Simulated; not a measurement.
# In_C in C (Fd-3m): charge-transition levels and formation energies

Aim: at which Fermi levels does In_C in C (Fd-3m) change its charge? The model is a cell of 128 host atoms with 1 C taken out and 1 In put in.

Calculated with an electronic-structure code; place-levels on PBEsol runs: charge-transition levels and formation energies with image-charge correction and potential alignment at the atomic sites; PAW set soft_1.

Experimental background.

For C, diamond (bulk crystal), “Fermi level pinning by defects can explain the large reported carbon 1s binding energy variations in diamond” (2019, arxiv:1902.02958) quotes earlier work: band gap (band gap, experimental literature value) 5.5 eV [literature value quoted in passing in the introduction; temperature not stated].

Most raw output is cut from this account.

## 1. Starting point

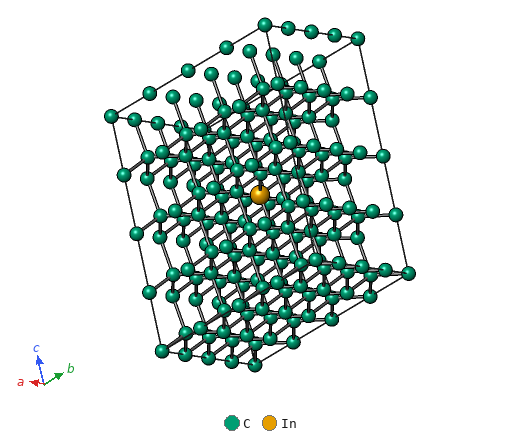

The starting structure, seen slightly off an axis (carbon teal, indium orange). Bonds to atoms that aren't drawn are left out. Some periodic images of atoms are drawn too.

The cell holds 128 atoms: 127 C and 1 In. Its edges and angles: a = 10.052 Å, b = 10.052 Å, c = 10.052 Å, α = 60.0°, β = 60.0°, γ = 60.0°. It derives from C (space group Fd-3m). Nearest the centre at fractional (0.500, 0.500, 0.500): In85 at 0.00 Å, C86 at 1.54 Å, C54 at 1.54 Å, C78 at 1.54 Å, C84 at 1.54 Å, C53 at 2.51 Å, C55 at 2.51 Å, C83 at 2.51 Å.

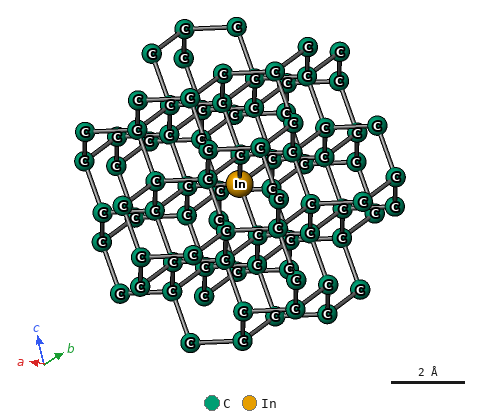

The atoms within 5 Å of the centre.

Screening for the image-charge correction: ε∞ = 5.87, ε0 = 5.87, from a response run on this crystal (DFPT, PBEsol) at that run's own cell.

The cell's shortest repeat is 10.1 Å.

## 2. The runs of each charge state

A transition level is the Fermi level at which two charge states cost the same, so each charge needs its own total energy, at its own relaxed structure.

Each atom starts 0.05 Å or so off its site in a random direction: a symmetric start keeps its symmetry, and would miss off-centre moves and Jahn–Teller distortions. Forces are taken at one point at (¼, ¼, ¼). The cell holds 1 electron more than the neutral one, with a uniform background that keeps it neutral on the whole.

The sampling was tested on the host first: at the k-points planned (1x1x1 shifted 0.25 0.25 0.25) its energy lies 0.034 eV an atom from the dense-mesh value, so the final energies take a denser sampling.

One of the inputs; charge, spin and start change from state to state.

qm1.relax/input.yaml

```yaml
crystal:
  lattice:
    - [0.0, 7.10752372, 7.10752372]
    - [7.10752372, 0.0, 7.10752372]
    - [7.10752372, 7.10752372, 0.0]
  atoms:
    - { symbol: C, position: [0.0, 0.0, 0.0] }
    - { symbol: C, position: [0.0625, 0.0625, 0.0625] }
[... 50 atom lines left out ...]
    - { symbol: C, position: [0.25, 0.5, 0.5] }
    - { symbol: C, position: [0.3125, 0.5625, 0.5625] }
    - { symbol: C, position: [0.25, 0.5, 0.75] }
    - { symbol: C, position: [0.3125, 0.5625, 0.8125] }
[... 4 atom lines left out ...]
    - { symbol: C, position: [0.25, 0.75, 0.5] }
[... 15 atom lines left out ...]
    - { symbol: C, position: [0.5, 0.25, 0.5] }
    - { symbol: C, position: [0.5625, 0.3125, 0.5625] }
    - { symbol: C, position: [0.5, 0.25, 0.75] }
    - { symbol: C, position: [0.5625, 0.3125, 0.8125] }
[... 2 atom lines left out ...]
    - { symbol: C, position: [0.5, 0.5, 0.25] }
    - { symbol: C, position: [0.5625, 0.5625, 0.3125] }
    - { symbol: In, position: [0.5, 0.5, 0.5] }
    - { symbol: C, position: [0.5625, 0.5625, 0.5625] }
    - { symbol: C, position: [0.5, 0.5, 0.75] }
[... 3 atom lines left out ...]
    - { symbol: C, position: [0.5, 0.75, 0.25] }
    - { symbol: C, position: [0.5625, 0.8125, 0.3125] }
    - { symbol: C, position: [0.5, 0.75, 0.5] }
[... 15 atom lines left out ...]
    - { symbol: C, position: [0.75, 0.25, 0.5] }
[... 5 atom lines left out ...]
    - { symbol: C, position: [0.75, 0.5, 0.25] }
[... 1 atom line left out ...]
    - { symbol: C, position: [0.75, 0.5, 0.5] }
[... 10 atom lines left out ...]
    - { symbol: C, position: [0.8125, 0.8125, 0.8125] }
  host:
    repeats: [4, 4, 4]
    atoms:
      - { symbol: C, position: [0.0, 0.0, 0.0] }
      - { symbol: C, position: [0.25, 0.25, 0.25] }
total_charge: -1
basis:
  ecutwfc: 420
  xc_grid: 2
hamiltonian:
  xc: pbesol
  pseudopotentials: { kind: paw, paw: { folder: soft_1 }, xc_functional: pbe }
kpoints:
  mp_grid: { grid: [1, 1, 1], shift: [0.25, 0.25, 0.25] }
scf:
  occupations: { method: fixed }
  max_iter: 80
output:
  forces: true
  charged_corrections:
    epsilon: 5.87
    static_epsilon: 5.87
    defect_position: [0.5, 0.5, 0.5]
relax:
  f_tol: 0.02
  max_steps: 80
  random_displacement: { amplitude: 0.05, seed: 8488 }
checkpoint:
  write: "../qm1.relax.run"
  compress: false
  write_wavefunctions: true
  write_every: 100000
```

The run is started by

```console
> dft run input.yaml --threads 4 --pin off --max-ram 7536MiB --backend cpu --events-out ev --progress --plain --runs-dir out
```

The relaxed structure is kept and the sampling changed to a 2×2×2 shifted mesh.

The run of this state that the levels use, under PBEsol:

qm1.point/input.yaml

```yaml
crystal:
  checkpoint: "../qm1.relax.run"
  host: checkpoint
total_charge: -1
basis:
  ecutwfc: 420
  xc_grid: 2
hamiltonian:
  xc: pbesol
  pseudopotentials: { kind: paw, paw: { folder: soft_1 }, xc_functional: pbe }
kpoints:
  mp_grid: { grid: [2, 2, 2], shift: [0.5, 0.5, 0.5] }
scf:
  occupations: { method: fermi_dirac, width: 0.01 }
  max_iter: 80
output:
  forces: true
  eigenvalues: true
  charged_corrections:
    epsilon: 5.87
    static_epsilon: 5.87
    defect_position: [0.5, 0.5, 0.5]
  eigenstates: { localisation: true }
  populations: true
  band_densities: [{ bands: [v1, v1] }, { bands: [c1, c1] }]
  write_density: true
  write_potential: true
  volumetric_format: npy
  elf: true
checkpoint:
  read: "../qm1.relax.run"
  write: "../qm1.point.run"
  compress: false
  write_wavefunctions: false
  write_every: 100000
```

Relaxations under PBEsol at one point at (¼, ¼, ¼); times on 4 threads of Arm Neoverse V1, shared host:

| charge | moment (μB) | occupations | outcome | steps | largest displacement against the far atoms (Å) | time |
| --- | --- | --- | --- | --- | --- | --- |
| −1 | 0 | fixed | converged | 6 | 0.35 | 89 s |
| 0 | 1 | fixed | converged | 11 | 0.36 | 6.8 min |
| +1 | 0 | fixed | converged | 8 | 0.38 | 2.5 min |
| +1 | 2 | fixed | converged | 9 | 0.37 | 4.8 min |

Single points under PBEsol at a 2×2×2 shifted mesh; times on 4 threads of Arm Neoverse V1, shared host:

| charge | moment (μB) | occupations | outcome | time |
| --- | --- | --- | --- | --- |
| −1 | 0 | fermi-dirac | converged | 2 min |
| 0 | 1 | fermi-dirac | converged | 4.8 min |
| +1 | 0 | fermi-dirac | converged | 2.1 min |
| +1 | 2 | fermi-dirac | converged | 5.3 min |

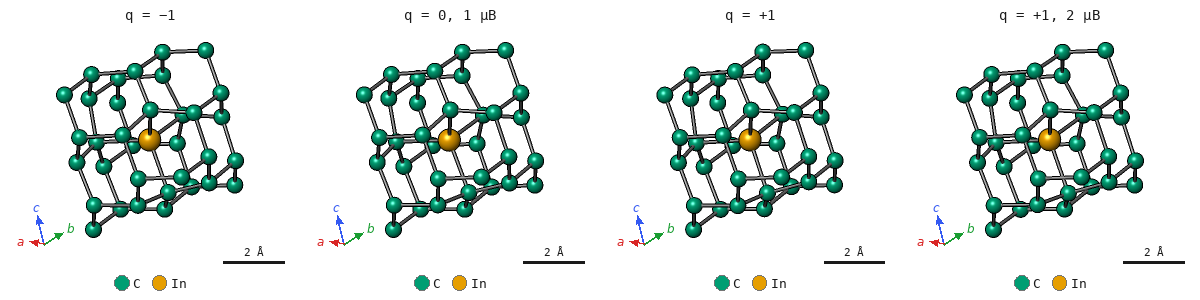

The structures near the centre after relaxation with PBEsol, by charge.

Distances (Å) from In85 to the nearest atoms after relaxation with PBEsol:

| charge | moment (μB) | 1. | 2. | 3. | 4. | 5. | 6. |
| --- | --- | --- | --- | --- | --- | --- | --- |
| −1 | 0 | C 1.89 | C 1.89 | C 1.89 | C 1.89 | C 2.57 | C 2.57 |
| 0 | 1 | C 1.88 | C 1.89 | C 1.89 | C 1.92 | C 2.55 | C 2.55 |
| +1 | 0 | C 1.89 | C 1.90 | C 1.90 | C 1.93 | C 2.55 | C 2.55 |
| +1 | 2 | C 1.87 | C 1.92 | C 1.92 | C 1.92 | C 2.56 | C 2.56 |

## 3. place-levels, PBEsol

A charged cell interacts with its images and the background, and its potential has another zero than the host's. place-levels removes the first by a point-charge model, screened by the static dielectric constant since the ions have relaxed around the charge, and the second by comparing potentials at atoms far from the defect.

The host is a run of the defect-free crystal in the same cutoffs, grids and k-points, so that basis and sampling errors cancel in part in the differences. The host is run in a cell of 2 atoms on a matching mesh. Its band edges are searched through the zone by a band path, so the gap is smaller than, or equal to, that on the mesh. Chemical potentials are energies per atom of C (diamond) and In (body-centred tetragonal), run with the same functional and cutoff. Carbon is taken as diamond, which semilocal functionals can put about 0.1 eV an atom over graphite.

levels.point.yaml

```yaml
host:
  run: host.point.run
states: [qm1.point.run, q0_M1.point.run, qp1.point.run, qp1_M2.point.run]
geometry_from:
  qm1.point.run: qm1.relax.run
  q0_M1.point.run: q0_M1.relax.run
  qp1.point.run: qp1.relax.run
  qp1_M2.point.run: qp1_M2.relax.run
  host.point.run: host.relax.run
chemical_potentials:
  C:
    energy: -246.668769
    dataset: "<sha256 of the dataset>"
  In:
    energy: -5525.471333
    dataset: <sha256 of the dataset>
epsilon: 5.87
static_epsilon: 5.87
vertical:
  - { from: qm1.point.run, to: qm1.point_neutral.run }
  - { from: qp1.point.run, to: qp1.point_neutral.run }
  - { from: qp1_M2.point.run, to: qp1_M2.point_neutral.run }
```

The run is started by

```console
> dft place-levels levels.point.yaml -- --threads 4 --pin off --max-ram 7536MiB
```

Wall time 0.71 s (4 threads of Arm Neoverse V1, shared host).

Levels between the charges placed, in eV above the valence top:

|  | gap (eV) | (+1/0) | (0/−1) |
| --- | --- | --- | --- |
| PBEsol | 4.02 | 0.36 | 1.40 |

Corrections by state:

| charge | moment (μB) | image terms and alignment (eV) | band filling (eV) | ε used | over the lowest of its charge, as the program ranks them, band filling apart (eV) |
| --- | --- | --- | --- | --- | --- |
| +1 | 2.0 | 0.657 | - | 5.87 | 0.000 |
| 0 | 1.0 | 0.000 | - | - | 0.000 |
| −1 | 0.0 | 0.033 | - | 5.87 | 0.000 |
| +1 | 0.0 | 0.646 | - | 5.87 | 0.045 |

The charged structures listed were also run neutral, and place-levels reads from each pair, by the potential or the spins, how wide the charge is by which they differ; that can be the carrier of either run.

| charge | rms radius (Å) | spread where it is widest against the cell (Å) | wide from (Å) | reading |
| --- | --- | --- | --- | --- |
| +1 | 2.2 | 1.25 | 1.42 | narrow |
| −1 | 2.3 | 1.35 | 1.42 | narrow |

The neutral runs of these pairs need not share the spin of the lowest neutral state, and very wide values only mean spread over the cell.

From the program's caveats on the states, each cut to its opening words:

- charge +1 (2 μB): its moments are held at its close (magnetization.spin_locking), by a field of 0.011 eV a Bohr magneton, and its energy and levels are of the state that this [...]
- charge 0 (1 μB): its alignment with the host at atomic sites is doubtful: the mean over the far sites moves by +0.0535 eV from their farther parts to their nearer, more than [...]
- charge −1: its alignment with the host at atomic sites is doubtful: the mean over the far sites moves by +0.0705 eV from their farther parts to their nearer, more than [...]
- charge +1: it parts from the run at its places by a charge that spreads by about 1.6 Å along one vector (1.4 Å or more is wide), by its potential at epsilon 5.87, taken [...]

Chemical potentials of the elements' reference phases, run alike. Formation energies (elemental references), with the Fermi level at the valence top and at the conduction bottom (gap 4.02 eV):

| charge | at valence top (eV) | at conduction bottom (eV) | correction included (eV) |
| --- | --- | --- | --- |
| +1 | 14.73 | 18.75 | 0.66 |
| 0 | 15.09 | 15.09 | 0.00 |
| −1 | 16.49 | 12.47 | 0.03 |

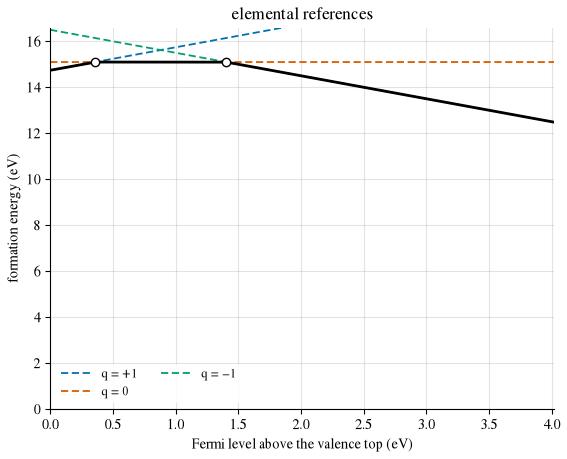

Formation energy against Fermi level; the thick line follows the lowest charge state and circles mark the transition levels.

## 4. The same at the relaxations' own k-points

The relaxations' own energies give the levels at their sampling, for comparison.

levels.relax_mesh.yaml

```yaml
host:
  run: host.relax.run
states: [qm1.relax.run, q0_M1.relax.run, qp1.relax.run, qp1_M2.relax.run]
chemical_potentials:
  C:
    energy: -246.668769
    dataset: "<sha256 of the dataset>"
  In:
    energy: -5525.471333
    dataset: <sha256 of the dataset>
```

The run is started by

```console
> dft place-levels levels.relax_mesh.yaml -- --threads 4 --pin off --max-ram 7536MiB
```

The job ended after 0.21 s (4 threads).

Levels between neighbouring charges, in eV above the valence top:

|  | gap (eV) | (+1/0) | (0/−1) |
| --- | --- | --- | --- |
| one point at (¼, ¼, ¼) | 4.01 | 0.59 | 1.50 |
| a 2×2×2 shifted mesh | 4.02 | 0.36 | 1.40 |

Going from one point at (¼, ¼, ¼) to a 2×2×2 shifted mesh moves the levels that carry no band-filling term by up to 0.23 eV and formation energies against the elements by up to 0.37 eV.

## 5. Outcome

| Item | Value |
| --- | --- |
| gap of the host | 4.02 eV (PBEsol) |
| level (plus 1/0) | 0.36 eV above the valence top |
| level (0/minus 1) | 1.40 eV above the valence top |
| lowest of the charges placed, just above the valence top (0.02 eV) | +1 |
| lowest of the charges placed, just below the conduction bottom (0.02 eV) | −1 |
| lowest formation energy at mid-gap of the charges run, elemental references | 14.48 eV |

In words: Of the charges placed (−1, 0 and +1), the lowest changes at 0.36 eV (+1/0) and 1.40 eV (0/−1) above the valence top, in a gap of 4.02 eV. (+1/0) lies nearer to a band edge than the share of the finite-size correction in it (0.66 eV), and that correction holds for a localised charge alone. Charges above +1 and below −1 were not placed, so these runs say nothing of levels that involve them. States placed: +1 at 2 μB and 0 μB; 0 at 1 μB; −1 at 0 μB. Other spin states or structures, where not listed, weren't placed. In is taken at its element; compounds, which aren't counted here, bound the chemical potentials and would shift these formation energies. Going from one point at (¼, ¼, ¼) to a 2×2×2 shifted mesh moves the levels that carry no band-filling term by up to 0.23 eV and formation energies against the elements by up to 0.37 eV. The program doubts the alignment of potentials for at least one state, a sign that the cell is small. Keep in mind: PBEsol makes the gap too small and tends to spread out bound carriers; spin–orbit coupling, which can matter with heavy atoms, is left out; force components of up to 0.70 eV/Å remain in a run at the final settings.

Comparison with the measured values:

| quantity | measured | PBEsol |
| --- | --- | --- |
| band gap (least gap of the host) (eV) | 5.5 | 4.02 (-1.48 eV) |

Measured values from arxiv:1902.02958 (2019).

Verdict: The band gap is off by -1.48 eV: a clear miss. Local and semilocal functionals usually give gaps below the measured ones. Zero-point and thermal motion shift the measured gap.

[Logs are printed without paths, hosts, clocks, repeated set-up lines and the standing remarks that a program may print on its own settings, such as how far it seeks lower states.]

[Hosts, paths, dates, database ids (printed as entryN), source tags and the programs' standing remarks are cut or masked in the printed files.]

[Where a table of states has a column of steps, it counts the stored structures, which are thinned; the runs took as many ionic steps or more.]

[A defect's name tells the site on which it was built; relaxed atoms can leave that site.]

[For some hosts the program warned that the k-mesh of the response run may be too coarse for force constants and the static dielectric constant; such warnings are not shown here.]
